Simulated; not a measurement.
**Single-point calculation of Re$_{3}$P$_{4}$**

The run: single-point calculation of Re$_{3}$P$_{4}$ (7 atoms in the cell). Method and program: DFT PBE, scalar-relativistic, plane waves, PAW, no spin polarisation.

The structure derives from a Materials Project entry. Figures and captions count atoms from 1; the log counts them from 0 in places.

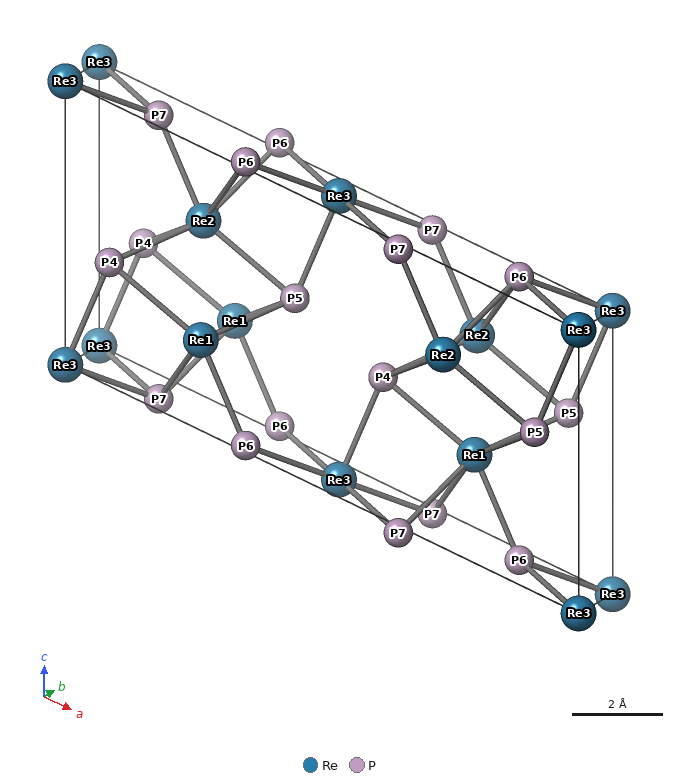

**Figure 1.** The structure (ball-and-stick view of the cell 2 times as large as that of the calculation, set on its symmetry axes, seen slightly off an axis; atoms are numbered from 1 in the order of the input). An atom can appear more than once, as a periodic image.

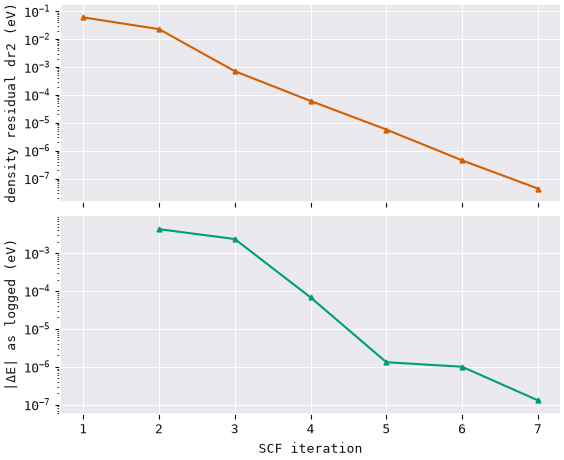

**Figure 2.** Convergence of the self-consistent field: density residual dr2 and size of the energy change against the SCF iteration. The residual falls at every step.

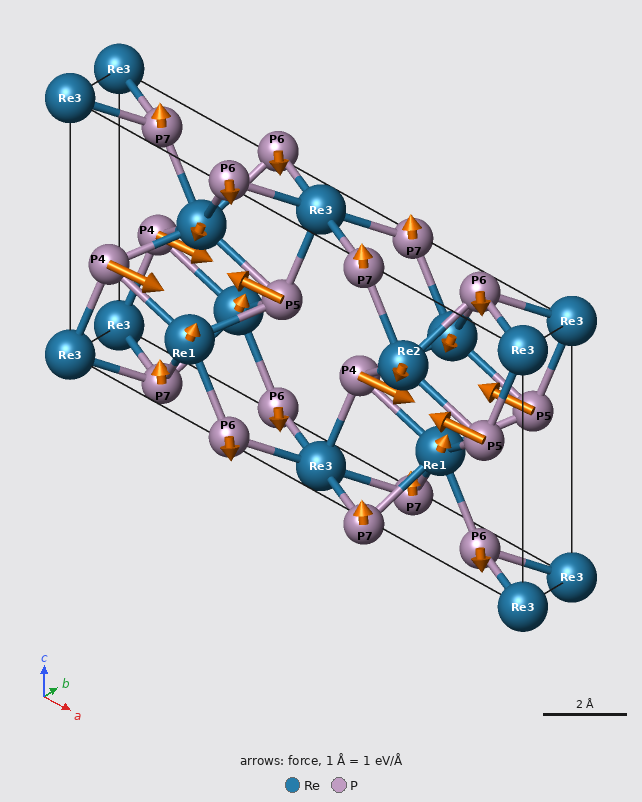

**Figure 3.** Forces on the atoms as orange arrows (ball-and-stick view of the cell 2 times as large as that of the calculation, set on its symmetry axes, seen slightly off an axis; atoms are numbered from 1 in the order of the input). The largest act on P4, P5 (1.55 eV/Å); P6, P7 (0.61 eV/Å); Re1, Re2 (0.47 eV/Å). The geometry is not a stationary point of this energy.

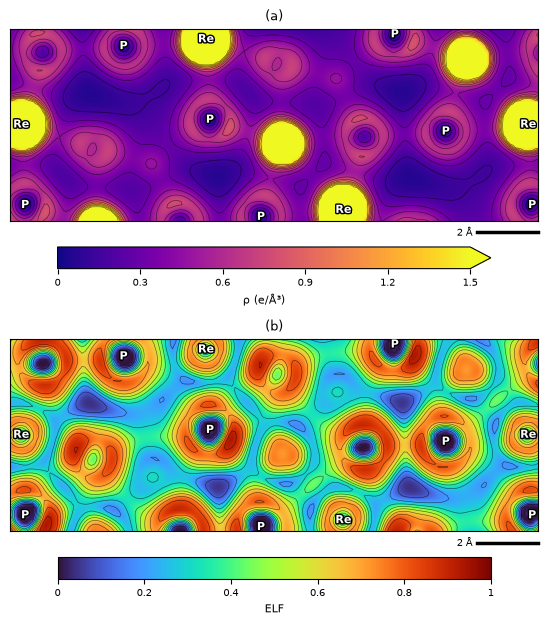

**Figure 4.** (a) valence electron density; (b) ELF on the (111) plane of the conventional cell. Atoms in the plane: Re and P. Re–P (2.65 Å): ρ is about 0.42 e/Å³ halfway; the ELF is about 0.50 at the midpoint. Re–P (2.70 Å): the density is about 0.37 e/Å³ at the midpoint; the ELF is about 0.40 at the midpoint. Away from the nuclei the density in this plane falls to 0.06 e/Å³ at its lowest. The strong features right at Re lie inside the PAW spheres (semicore, d or f shells) and say nothing about bonding. In a PAW calculation such maps are meaningful between the atoms, not at the nuclei.

The input that produced these results follows, with the program's output.

Input:
```yaml
crystal:
  lattice:
    - [0.0, 3.2233999421, 0.0]
    - [-2.5975915369, 0.0, 5.8724549478]
    - [6.4784651197, -1.611699971, 0.0]
  atoms:
    - { symbol: Re, position: [0.26401027, 0.31873126, 0.52802054] }
    - { symbol: Re, position: [0.73598973, 0.68126874, 0.47197946] }
    - { symbol: Re, position: [0.0, 0.0, 0.0] }
    - { symbol: P, position: [0.08589315, 0.43616248, 0.1717863] }
    - { symbol: P, position: [0.91410686, 0.56383752, 0.82821372] }
    - { symbol: P, position: [0.3512435, 0.02339083, 0.702487] }
    - { symbol: P, position: [0.6487565, 0.97660917, 0.297513] }
basis:
  ecutwfc: 420
  fft_grid_basis: typed
kpoints:
  mp_grid: { grid: [12, 6, 12] }
hamiltonian:
  xc: pbe
  pseudopotentials: { kind: paw }
scf:
  occupations: { method: gaussian, width: 0.05 }
output:
  forces: true
  stress: true
  eigenvalues: true
  bader: true
  write_density: true
  volumetric_format: npy
  elf: true
```

Command:
```bash
dft run input.yaml --threads 2 --pin off --max-ram 4096MiB --backend cpu --events-out ev --progress --plain --runs-dir out
```

Output:
```
Engine: dft, aarch64-unknown-linux-gnu
Pseudopotentials: kind: paw
Pseudopotential: Re, paw, valence charge 15, recommended cutoff 420 eV (normal), Re.paw
Pseudopotential: P, paw, valence charge 5, recommended cutoff 420 eV (normal), P.paw
Functional definition: PBE
  parameter kappa = 0.804
  parameter beta = 0.06672455060314922
  exchange = pbe_x(kappa = kappa, mu = beta*pi^2/3)
  correlation = pbe_c(beta = beta)
Crystal: 7 atoms, lattice volume = 122.633 Å³
Basis set: ecut = 420 eV, 2393 PW (Γ), exchange–correlation on 48×90×90 points (8 copies of the dense FFT grid, shifted against one another)
Bands: 40, of which v1, the nominal top of the filled ones, is band 33 counted from 1 (32 counted from 0)
Symmetry: 4 space group operations
Space group: C2/m (ITA 12), of the structure as read, at distance tolerance 5.0e-5 Å
k-points: 242 of 864
Non-local potential: Re, projectors of the file, l = 0: 3, l = 1: 2, l = 2: 2, l = 3: 1
Non-local potential: P, projectors of the file, l = 0: 2, l = 1: 2, l = 2: 2
PAW form: soft (Blöchl's): semilocal exchange-correlation on the pseudo side does not see the compensation charge
PAW one-centre angular grid: Re, 590 points (default); XC on 64 Gauss nodes
PAW one-centre angular grid: P, 110 points (default); XC on 64 Gauss nodes
Initial density: superposition of atomic densities (neutral atoms: chi_scale 0, normalization atom), corrected by the library's trained network
Initial wavefunctions: pseudopotential atomic-orbital guess
Functional: x = pbe(κ = 0.804, μ = 0.2195149727645171), c = pbe(β = 0.06672455060314922)
SCF iter   1: F=—  HF=-35627.808263 eV  |F-HF|=—  |Δ(HF+E_count)|=         —  Δρ=6.61e-3  dr2=6.08e-2  ethr=1.77e-3  ⟨swp⟩=6.8  Hψ=40149  notcnv=0  defer=1
preconditioner: auto → Kerker (q_TF=auto, 2.454 Å⁻¹)  [metal: Δε(μ)=0.009 eV  Ē_g=6.360 eV  σ=0.050 eV  W_gap=0.11  n_scr=30 (ndim 8)  ℏωp=21.5 eV  f_vac=0.000  D(μ)=3.65/eV (n_scr^D=24)]
SCF iter   2: F=—  HF=-35627.803984 eV  |F-HF|=—  |Δ(HF+E_count)|=   4.28e-3  Δρ=3.62e-3  dr2=2.30e-2  ethr=9.36e-5  ⟨swp⟩=1.4  Hψ=11762  notcnv=0  defer=44
SCF iter   3: F=—  HF=-35627.801634 eV  |F-HF|=—  |Δ(HF+E_count)|=   2.35e-3  Δρ=4.64e-4  dr2=7.12e-4  ethr=3.53e-5  ⟨swp⟩=2.0  Hψ=12669  notcnv=0  defer=44
SCF iter   4: F=—  HF=-35627.801566 eV  |F-HF|=—  |Δ(HF+E_count)|=   6.78e-5  Δρ=1.60e-4  dr2=6.09e-5  ethr=1.10e-6  ⟨swp⟩=2.0  Hψ=13042  notcnv=0  defer=44
SCF iter   5: F=—  HF=-35627.801565 eV  |F-HF|=—  |Δ(HF+E_count)|=   1.32e-6  Δρ=5.02e-5  dr2=5.72e-6  ethr=9.37e-8  ⟨swp⟩=2.3  Hψ=13392  notcnv=0  defer=65
SCF iter   6: F=—  HF=-35627.801566 eV  |F-HF|=—  |Δ(HF+E_count)|=   1.00e-6  Δρ=1.42e-5  dr2=4.48e-7  ethr=8.81e-9  ⟨swp⟩=2.0  Hψ=13562  notcnv=0  defer=68
SCF iter   7: F=-35627.801566 eV  HF=-35627.801566 eV  |F-HF|=5.24e-10  |Δ(HF+E_count)|=   1.30e-7  Δρ=4.65e-6  dr2=4.36e-8  ethr=1.54e-10  ⟨swp⟩=9.5  Hψ=40170  notcnv=0
SCF 1 converged in 7 iterations: F = -35627.801566 eV  dr2 = 4.36e-8
  greatest PAW one-centre occupation: 1.000 electrons in one spin orbital (limit 2), on the Re atom at site 1 (counted from 0), in its partial waves of l = 0
SCF converged after 7 iterations
Free energy (F): -35627.801566 eV
Harris-Foulkes:  -35627.801566 eV  (|F-HF|=5.24e-10)
Internal energy: -35627.796624 eV  (E = F + TS)
E sigma→0 (E₀):  -35627.799095 eV
Entropy (-TS):   -0.004943 eV (-0.706 meV/atom)
Fermi energy:    12.976775 eV
--- Per-component energies (eV) ---
  E_band       = -573.249042
  E_kinetic    = 1874.191936
  E_local      = -4446.303741  (includes V_loc(G=0)·N_el)
  E_nonlocal   = 280.366765
  E_hartree    = 1658.264681
  E_xc         = -1446.020931
  E_vxc        = -1140.411361  (∫ρ·V_xc dr)
  E_paw        = -28252.946129  (= ΣΔE_a)
  E_vpaw       = -457.625516  (= ΣTr[D̂ρ^β])
  E_aug_tail   = -0.000214  (compensation charges beyond the density's cutoff)
  E_ewald      = -5295.348991
  E_smearing   = -0.004943  (= −TS)
  E_closure    = 0.000000  (closes the sum)
  Σ components = -35627.801566   (vs F -35627.801566, Δ=0.00e0)
--- Forces (eV/Å), atoms counted from 1 ---
  atom   1  Re    -0.00963241     0.00000000     0.47052446
  atom   2  Re     0.00963241    -0.00000000    -0.47052446
  atom   3  Re     0.00000000    -0.00000000     0.00000000
  atom   4  P      1.54381092     0.00000000     0.10152098
  atom   5  P     -1.54381092    -0.00000000    -0.10152098
  atom   6  P      0.29688124     0.00000000    -0.53434412
  atom   7  P     -0.29688124    -0.00000000     0.53434412
  max |Σ_I F_I| component: 0.00e0 eV/Å
--- Stress (GPa, compression-positive) ---
      -27.271229      -0.000000      -0.566855
       -0.000000     -25.192383      -0.000000
       -0.566855      -0.000000     -28.771781
  P = ⅓ Tr σ = -27.0785 GPa (-270.785 kbar)
--- Band table (eV; the first three rows and the last of 242) ---
  k-point 0: bands = ["-67.1344", "-67.1210", "-66.8886", "-29.0644", "-29.0438", "-28.9781", "-28.9587", "-28.8944", "-28.8509", "-28.8077", "-28.7581", "-28.6422", "-0.0766", "1.9921", "2.7045", "3.0597", "6.0813", "6.7898", "7.1049", "9.0683", "9.6821", "9.7116", "9.9864", "10.7174", "10.8238", "10.8273", "11.2523", "11.3298", "11.5629", "12.2639", "12.4581", "12.8408", "13.2798", "13.8222", "13.8663", "14.8869", "14.9395", "15.5003", "15.8900", "16.1963"]
  k-point 1: bands = ["-67.1344", "-67.1210", "-66.8886", "-29.0645", "-29.0438", "-28.9781", "-28.9578", "-28.8957", "-28.8507", "-28.8074", "-28.7581", "-28.6422", "-0.0484", "1.9761", "2.6841", "2.9869", "6.2103", "6.7683", "7.1769", "9.0552", "9.6478", "9.7363", "9.9978", "10.6939", "10.7103", "10.8990", "11.0894", "11.4855", "11.5709", "12.2892", "12.4436", "12.8296", "13.1859", "13.7964", "13.8329", "14.8267", "14.9757", "15.4807", "15.7550", "16.4129"]
  k-point 2: bands = ["-67.1344", "-67.1210", "-66.8886", "-29.0647", "-29.0438", "-28.9781", "-28.9553", "-28.8992", "-28.8502", "-28.8067", "-28.7581", "-28.6423", "0.0354", "1.9192", "2.5961", "2.8509", "6.5384", "6.7561", "7.3466", "9.0238", "9.5723", "9.7610", "10.0318", "10.5092", "10.6877", "10.8459", "11.0149", "11.5900", "11.6164", "12.3468", "12.4099", "12.8092", "12.9864", "13.6142", "13.8565", "14.5351", "15.1816", "15.4261", "15.5758", "16.6564"]
  k-point 241: bands = ["-67.1235", "-67.1235", "-66.8844", "-29.1634", "-29.1633", "-28.9464", "-28.9377", "-28.8975", "-28.8857", "-28.8842", "-28.7930", "-28.6304", "2.4942", "2.8299", "2.8437", "3.6327", "6.4290", "6.7852", "7.7003", "8.4000", "8.9849", "9.1054", "9.5008", "9.6169", "10.0592", "10.2721", "10.8202", "10.9493", "11.0493", "11.5021", "11.9158", "12.3428", "13.7173", "14.1778", "14.7432", "14.7883", "15.0674", "15.1489", "15.3126", "16.7396"]
--- Bader charges: 7 sites ---
  site symbol  charge [e]  shift [e]
     0     Re      0.5038     0.0005
     1     Re      0.5038     0.0005
     2     Re      0.5244     0.0002
     3      P     -0.3358     0.0005
     4      P     -0.3358     0.0005
     5      P     -0.4302     0.0001
     6      P     -0.4302     0.0001
  estimated error of the sums over rays = 4.8e-4 e
```

Key numbers:

```json
{"quantity": "outcome", "value": "converged"}
{"quantity": "space group (tolerance 0.01 Å)", "value": "C2/m (12)"}
{"quantity": "electrons treated", "value": "65"}
{"quantity": "free energy", "value": "−35627.8016 eV"}
{"quantity": "Fermi energy", "value": "12.977 eV"}
{"quantity": "gap on the k-point mesh", "value": "none (metallic)"}
{"quantity": "pressure", "value": "−27.08 GPa"}
{"quantity": "largest force (length of the vector)", "value": "1.547 eV/Å"}
{"quantity": "hardware", "value": "2 threads of Arm Neoverse N1, 98 GiB of memory available, shared host"}
{"quantity": "wall time", "value": "2 min (CPU time 3.9 min)"}
{"quantity": "peak memory", "value": "0.94 GiB"}
```

Remarks:

Spin–orbit coupling is left out, which matters for Re. The cell is under a tension of 27 GPa at this level, so it is not at its equilibrium volume.
